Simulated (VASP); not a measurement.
# Counting the atoms in a cell of CuPd

CuPd in the cubic space group Pm3̄m; a = 2.960 Å. The picture shows the structure after relaxing cell and atoms with PBEsol in VASP.

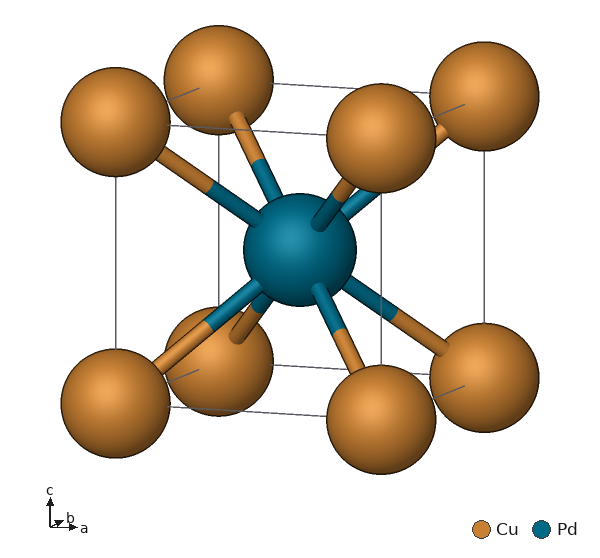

An atom on a face belongs half to this cell, one on an edge a quarter and one at a corner an eighth, since the neighbouring cells share it. That gives:

```
element        place  drawn  share of each  atoms
     Cu  at a corner      8            1/8      1
     Pd       inside      1              1      1
```

So the cell holds 1 Cu and 1 Pd, which is one formula unit of CuPd.

Its volume is 25.94 Å³ and the atoms in it weigh 169.97 u, so the density is 169.97 × 1.6605 / 25.94 = 10.88 g/cm³.

Run time: 8.4 s on 4 MPI ranks of Intel Xeon 6975P-C (Granite Rapids), shared host (VASP, cell relaxation, PBEsol, CuPd, 2 atoms, k-mesh 16×16×16, cutoff 450 eV).
